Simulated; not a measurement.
Run report: SrGaSnH, single-point calculation

SrGaSnH (4 atoms in the cell), computed with DFT, PBEsol, PAW with the program's default frozen-core files, scalar-relativistic; levels and slopes on a fine mesh, independent-particle optical spectra, no spin polarisation.

The structure derives from an entry of the Crystallography Open Database. It belongs to a series of runs on one base structure; here: PAW files in place of LAPW. Figures and captions count atoms from 1; the log counts them from 0 in places.

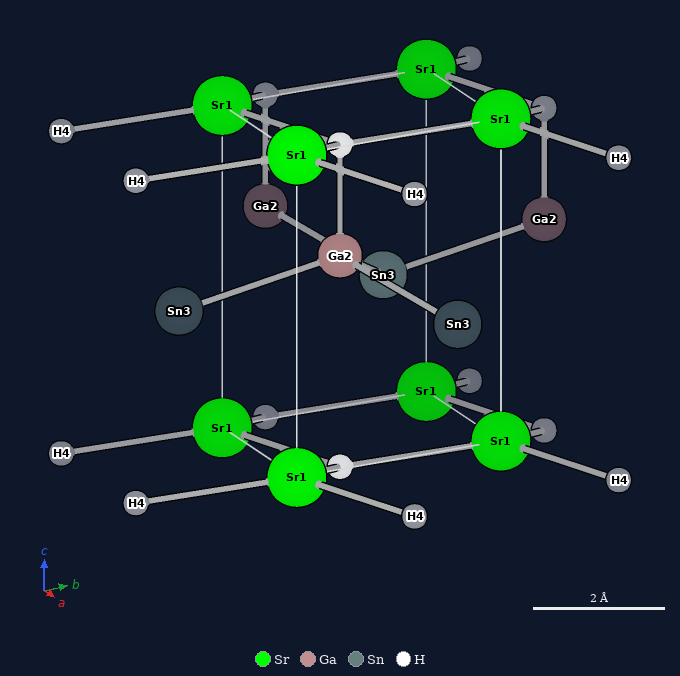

Fig. 1: The input geometry (ball-and-stick view of the cell of the calculation, seen slightly off an axis; neighbours outside the cell are drawn fainter; atoms are numbered from 1 in the order of the input). An atom can appear more than once, as a periodic image. Near neighbours in the periodic cell (some may lie outside the picture): Sr has 3 H at 2.57 Å; Ga has 1 H at 1.73 Å and 3 Sn at 2.66 Å; Sn has 3 Ga at 2.66 Å; H has 1 Ga at 1.73 Å and 3 Sr at 2.57 Å.

Input:
```yaml
crystal:
  lattice:
    - [4.42318188702, 0.0, 0.0]
    - [-2.21159094351, 3.83058787972, 0.0]
    - [0.0, 0.0, 5.02048660965]
  atoms:
    - { symbol: Sr, position: [0.0, 0.0, -0.00140105005] }
    - { symbol: Ga, position: [0.666666666667, 0.333333333333, 0.597935936206] }
    - { symbol: Sn, position: [0.333333333333, 0.666666666667, 0.449842004583] }
    - { symbol: H, position: [0.666666666667, 0.333333333333, 0.942923109261] }
kpoints:
  mp_grid: { grid: [6, 6, 4] }
scf:
  occupations: { method: fixed }
hamiltonian:
  xc: pbesol
  pseudopotentials: { kind: paw }
output:
  forces: true
  stress: true
  eigenvalues: true
  eigenstates:
    nscf_kmesh: { grid: [8, 8, 6] }
    de_dk: true
    e_range: [-9, 10.47930447569]
  optics:
    e_range: [0, 25]
    de: 0.2
    sigma: 0.2
    bands: { spectra_wanted_up_to: 25 }
    nscf_kmesh: { grid: [8, 8, 6] }
checkpoint:
  write: ck
  write_wavefunctions: false
```

Launch command:
```bash
dft run input.yaml --threads 2 --pin off --max-ram 6144MiB --backend cpu --events-out ev --progress --plain --runs-dir out
```

What the program printed:
```
Engine: dft, aarch64-unknown-linux-gnu
Pseudopotentials: kind: paw
Pseudopotential: Sr, paw, valence charge 10, recommended cutoff 420 eV (normal), Sr.paw
Pseudopotential: Ga, paw, valence charge 13, recommended cutoff 420 eV (normal), Ga.paw
Pseudopotential: Sn, paw, valence charge 14, recommended cutoff 420 eV (normal), Sn.paw
Pseudopotential: H, paw, valence charge 1, recommended cutoff 420 eV (normal), H.paw
Functional definition: PBEsol
  exchange = pbesol_x
  correlation = pbesol_c
Crystal: 4 atoms, lattice volume = 85.064 Å³
Basis set: ecut = 420 eV, 1655 PW (Γ), exchange–correlation on 60×60×72 points (8 copies of the dense FFT grid, shifted against one another)
Bands: 23, of which v1, the nominal top of the filled ones, is band 19 counted from 1 (18 counted from 0)
Symmetry: 6 space group operations
Space group: P3m1 (ITA 156), of the structure as read, at distance tolerance 4.4e-5 Å
k-points: 24 of 144 (time reversal used)
Non-local potential: Sr, projectors of the file, l = 0: 3, l = 1: 2, l = 2: 2
Non-local potential: Ga, projectors of the file, l = 0: 2, l = 1: 2, l = 2: 3, l = 3: 1
Non-local potential: Sn, projectors of the file, l = 0: 2, l = 1: 2, l = 2: 2, l = 3: 2
Non-local potential: H, projectors of the file, l = 0: 2, l = 1: 1
PAW form: soft (Blöchl's): semilocal exchange-correlation on the pseudo side does not see the compensation charge
PAW frozen core: Sr, regenerated for the run's functional, and the local potential with it (the file was generated under x = pbe(κ = 0.804, μ = 0.2195149727645171), c = pbe(β = 0.06672455060314922))
PAW frozen core: Ga, regenerated for the run's functional, and the local potential with it (the file was generated under x = pbe(κ = 0.804, μ = 0.2195149727645171), c = pbe(β = 0.06672455060314922))
PAW frozen core: Sn, regenerated for the run's functional, and the local potential with it (the file was generated under x = pbe(κ = 0.804, μ = 0.2195149727645171), c = pbe(β = 0.06672455060314922))
PAW one-centre angular grid: Sr, 110 points (default); XC on 64 Gauss nodes
PAW one-centre angular grid: Ga, 590 points (default); XC on 64 Gauss nodes
PAW one-centre angular grid: Sn, 590 points (default); XC on 64 Gauss nodes
PAW one-centre angular grid: H, 110 points (default); XC on 64 Gauss nodes
Initial density: superposition of atomic densities (neutral atoms: chi_scale 0, normalization atom), corrected by the library's trained network
Initial wavefunctions: pseudopotential atomic-orbital guess
Functional: x = pbesol(κ = 0.804, μ = 0.12345679012345678), c = pbesol(β = 0.046)
SCF iter   1: F=—  HF=-13202.816835 eV  |F-HF|=—  |Δ(HF+E_count)|=         —  Δρ=4.15e-3  dr2=1.36e-2  ethr=1.77e-3  ⟨swp⟩=5.8  Hψ=2400  notcnv=0  defer=30
preconditioner: auto → Resta (q_TF=auto, 2.385 Å⁻¹)  ε∞=3.1  [insulator: Δε(μ)=0.460 eV  Ē_g=16.657 eV  n_scr=20 (ndim 8)  ℏωp=24.2 eV  f_vac=0.000  ε∞_Penn≈3.1]
SCF iter   2: F=—  HF=-13202.813165 eV  |F-HF|=—  |Δ(HF+E_count)|=   3.67e-3  Δρ=1.98e-3  dr2=3.49e-3  ethr=3.57e-5  ⟨swp⟩=2.8  Hψ=1163  notcnv=0  defer=45
SCF iter   3: F=—  HF=-13202.812395 eV  |F-HF|=—  |Δ(HF+E_count)|=   7.70e-4  Δρ=4.03e-4  dr2=1.55e-4  ethr=9.18e-6  ⟨swp⟩=2.9  Hψ=1070  notcnv=0  defer=45
SCF iter   4: F=—  HF=-13202.812342 eV  |F-HF|=—  |Δ(HF+E_count)|=   5.38e-5  Δρ=1.60e-4  dr2=2.72e-5  ethr=4.07e-7  ⟨swp⟩=2.0  Hψ=992  notcnv=0  defer=44
SCF iter   5: F=—  HF=-13202.812341 eV  |F-HF|=—  |Δ(HF+E_count)|=   4.32e-7  Δρ=7.37e-5  dr2=4.96e-6  ethr=7.15e-8  ⟨swp⟩=2.0  Hψ=792  notcnv=0  defer=18
SCF iter   6: F=—  HF=-13202.812341 eV  |F-HF|=—  |Δ(HF+E_count)|=   9.09e-8  Δρ=2.68e-5  dr2=5.23e-7  ethr=1.31e-8  ⟨swp⟩=2.0  Hψ=832  notcnv=0  defer=5
SCF iter   7: F=—  HF=-13202.812346 eV  |F-HF|=—  |Δ(HF+E_count)|=   4.86e-6  Δρ=6.24e-6  dr2=3.10e-8  ethr=1.38e-9  ⟨swp⟩=2.0  Hψ=774  notcnv=0  defer=2
SCF iter   8: F=—  HF=-13202.812346 eV  |F-HF|=—  |Δ(HF+E_count)|=   1.75e-8  Δρ=1.15e-6  dr2=9.54e-10  ethr=8.17e-11  ⟨swp⟩=2.2  Hψ=947  notcnv=0  defer=2
SCF iter   9: F=—  HF=-13202.812346 eV  |F-HF|=—  |Δ(HF+E_count)|=  5.91e-10  Δρ=1.75e-7  dr2=2.32e-11  ethr=2.51e-12  ⟨swp⟩=2.0  Hψ=984  notcnv=0  defer=2
SCF iter  10: F=-13202.812346 eV  HF=-13202.812346 eV  |F-HF|=0.00e0  |Δ(HF+E_count)|=  1.82e-12  Δρ=3.12e-8  dr2=8.84e-13  ethr=1.00e-12  ⟨swp⟩=9.7  Hψ=3687  notcnv=0
SCF 1 converged in 10 iterations: F = -13202.812346 eV  dr2 = 8.84e-13
  greatest PAW one-centre occupation: 0.994 electrons in one spin orbital (limit 2), on the Ga atom at site 1 (counted from 0), in its partial waves of l = 2
```

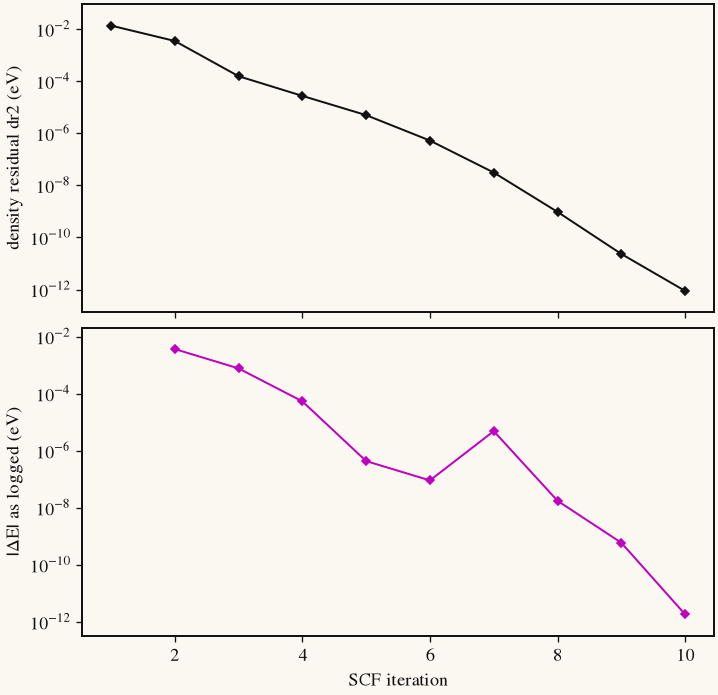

Fig. 2: Convergence of the self-consistent field: density residual dr2 and size of the energy change against the SCF iteration. The residual falls at every step.

```
NSCF: frozen V_eff on 50 k-points
Optics k sum: 0 of 50 k-points
Optics k sum: 3 of 50 k-points
Optics k sum: 5 of 50 k-points
Optics k sum: 8 of 50 k-points
Optics k sum: 10 of 50 k-points
Optics k sum: 13 of 50 k-points
Optics k sum: 15 of 50 k-points
Optics k sum: 18 of 50 k-points
Optics k sum: 20 of 50 k-points
Optics k sum: 23 of 50 k-points
Optics k sum: 25 of 50 k-points
Optics k sum: 28 of 50 k-points
Optics k sum: 30 of 50 k-points
Optics k sum: 33 of 50 k-points
Optics k sum: 35 of 50 k-points
Optics k sum: 38 of 50 k-points
Optics k sum: 40 of 50 k-points
Optics k sum: 43 of 50 k-points
Optics k sum: 45 of 50 k-points
Optics k sum: 48 of 50 k-points
Optics k sum: 50 of 50 k-points
Optics k sum: 0 of 50 k-points
Optics k sum: 3 of 50 k-points
Optics k sum: 5 of 50 k-points
Optics k sum: 8 of 50 k-points
Optics k sum: 10 of 50 k-points
Optics k sum: 13 of 50 k-points
Optics k sum: 15 of 50 k-points
Optics k sum: 18 of 50 k-points
Optics k sum: 20 of 50 k-points
Optics k sum: 23 of 50 k-points
Optics k sum: 25 of 50 k-points
Optics k sum: 28 of 50 k-points
Optics k sum: 30 of 50 k-points
Optics k sum: 33 of 50 k-points
Optics k sum: 35 of 50 k-points
Optics k sum: 38 of 50 k-points
Optics k sum: 40 of 50 k-points
Optics k sum: 43 of 50 k-points
Optics k sum: 45 of 50 k-points
Optics k sum: 48 of 50 k-points
Optics k sum: 50 of 50 k-points
NSCF: frozen V_eff on 1 k-points
NSCF: frozen V_eff on 1 k-points
NSCF: frozen V_eff on 50 k-points
output.optics: what the bands over the 79 summed would add to eps1, eps2 and the energy-loss function is held between a lower and an upper bound (5 Lanczos steps). eps1, eps2 and their loss function (loss_summed_bands) are given on every row as the summed bands alone make them. Along an axis, on a row where the two bounds hold the loss function to about 1 % of the greater of itself and 0.5 % of |1/eps|, its cell (loss_completed) is given, with the completed eps1 and eps2 that it is formed of (a cell that is left empty reads nan in the table and null in the record). The two bounds hold it so along every axis on all 126 rows up to 25.000 eV. The run works to bound the rows up to 25.000 eV and no higher ones: a peak of the loss function over that energy may be left empty with no warning. To have the run work for it, set output.optics.bands.spectra_wanted_up_to to a higher energy. perfect_screening_sum, loss_f_sum_n_eff and, beside carriers, perfect_screening_limit are those of loss_summed_bands: over the bounded function the two sums would run over rows that are not all bounded, and lack what the bands left out lay past the top of the energy grid. Bounded is said of the bands left out alone, which are those that the basis at basis.ecutwfc holds: it says nothing of that cutoff, of the k-point mesh, of what the sum inside its cells errs by (eps2_relative_error), of the factors of all_electron_strengths, nor of how far the SCF is converged. The bands left out are taken at the k-points, and what their mean over the points' cells stands off that by is in neither bound: the run's estimate of it, which the test of a row counts in, is 0.04 % of |eps| at the most among the values given; where the mean stood off by over 0.5 % the points' spread read 0.1 to 3 times that
SCF converged after 10 iterations
Free energy (F): -13202.812346 eV
Harris-Foulkes:  -13202.812346 eV  (|F-HF|=0.00e0)
Internal energy: -13202.812346 eV  (E = F + TS)
E sigma→0 (E₀):  -13202.812346 eV
Fermi energy:    8.918903 eV
--- Per-component energies (eV) ---
  E_band       = -240.091781
  E_kinetic    = 563.430338
  E_local      = -3819.211421  (includes V_loc(G=0)·N_el)
  E_nonlocal   = 598.340544
  E_hartree    = 1777.547222
  E_xc         = -629.043904
  E_vxc        = -329.324179  (∫ρ·V_xc dr)
  E_paw        = -8659.650279  (= ΣΔE_a)
  E_vpaw       = -808.420261  (= ΣTr[D̂ρ^β])
  E_aug_tail   = -0.001241  (compensation charges beyond the density's cutoff)
  E_ewald      = -3035.505770
  E_core_change = 1.282165  (= ΣΔE_core)
  E_smearing   = -0.000000  (= −TS)
  E_closure    = 0.000000  (closes the sum)
  Σ components = -13202.812346   (vs F -13202.812346, Δ=0.00e0)
--- Forces (eV/Å), atoms counted from 1 ---
  atom   1  Sr     0.00000000    -0.00000000    -0.00615949
  atom   2  Ga     0.00000000    -0.00000000     0.00934006
  atom   3  Sn     0.00000000     0.00000000     0.00186464
  atom   4  H      0.00000000     0.00000000    -0.00504463
  max |Σ_I F_I| component: 5.78e-7 eV/Å
--- Stress (GPa, compression-positive) ---
        0.024985       0.000000      -0.000000
       -0.000000       0.024985      -0.000000
       -0.000000      -0.000000      -0.186273
  P = ⅓ Tr σ = -0.0454 GPa (-0.454 kbar)
--- Band table (eV; the first three rows and the last of 24) ---
  k-point 0: bands = ["-26.6249", "-12.0846", "-12.0846", "-11.9998", "-11.9998", "-11.9876", "-8.7541", "-8.6123", "-8.6123", "-6.1482", "-6.0869", "-6.0869", "-6.0544", "-6.0544", "-1.1072", "4.1481", "7.0558", "8.2382", "8.2382", "9.6643", "11.9204", "11.9204", "12.3236"]
  k-point 1: bands = ["-26.6245", "-12.0843", "-12.0843", "-12.0006", "-12.0006", "-11.9865", "-8.7797", "-8.6105", "-8.6105", "-6.1454", "-6.0878", "-6.0878", "-6.0542", "-6.0542", "-0.8351", "3.2510", "7.8169", "8.5061", "8.5061", "9.9453", "10.9256", "10.9256", "12.1145"]
  k-point 2: bands = ["-26.6242", "-12.0840", "-12.0840", "-12.0014", "-12.0014", "-11.9854", "-8.8049", "-8.6086", "-8.6086", "-6.1425", "-6.0887", "-6.0887", "-6.0541", "-6.0541", "-0.4846", "2.4709", "8.7322", "8.9189", "8.9189", "9.5230", "10.2753", "10.2753", "11.4749"]
  k-point 23: bands = ["-26.6161", "-12.0818", "-12.0809", "-12.0058", "-12.0008", "-11.9773", "-8.7518", "-8.7260", "-8.7082", "-6.1212", "-6.1026", "-6.0783", "-6.0546", "-6.0476", "1.7102", "1.7116", "4.6209", "5.8794", "7.3035", "10.5842", "12.6659", "12.6805", "13.3113"]
--- Fermi surface from the table of eigenstates not read: on its mesh, or on one of the eight of every second point, the electrons fill whole bands (an insulator's do; a metal wants a denser output.eigenstates.nscf_kmesh) ---
```

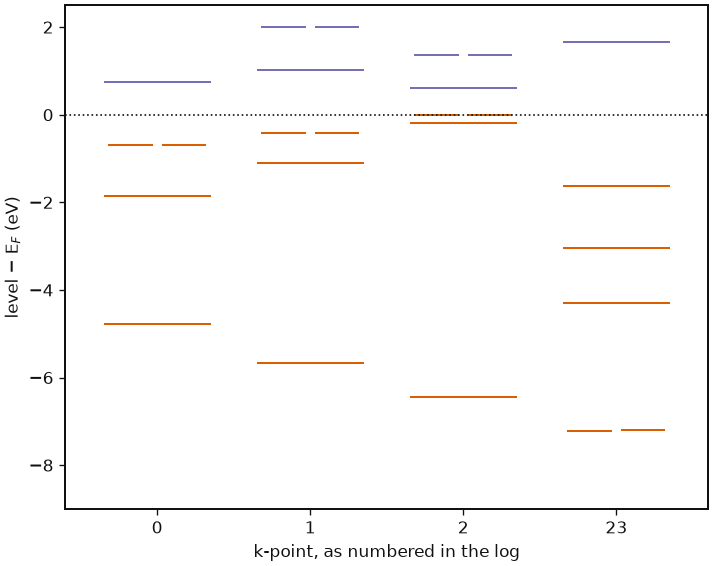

Fig. 3: Kohn–Sham levels near the Fermi level (dotted) at the few k-points that the log prints; levels within 0.02 eV of each other stand side by side. Among these points the highest filled and lowest empty levels are 0.60 eV apart; the gap on the full mesh, 0.48 eV, has an edge at a point that isn't printed.

Key numbers:

```json
{"quantity": "outcome", "value": "converged"}
{"quantity": "space group (tolerance 0.01 Å)", "value": "P3m1 (156)"}
{"quantity": "electrons treated", "value": "38"}
{"quantity": "free energy", "value": "−13202.8123 eV"}
{"quantity": "Fermi energy", "value": "8.919 eV"}
{"quantity": "gap on the k-point mesh", "value": "0.48 eV"}
{"quantity": "pressure", "value": "−0.05 GPa"}
{"quantity": "largest force (length of the vector)", "value": "0.009 eV/Å"}
{"quantity": "hardware", "value": "2 threads of Arm Neoverse V1, 24 GiB of memory available, shared host"}
{"quantity": "wall time", "value": "7.7 min (CPU time 15 min)"}
{"quantity": "peak memory", "value": "1.1 GiB"}
```
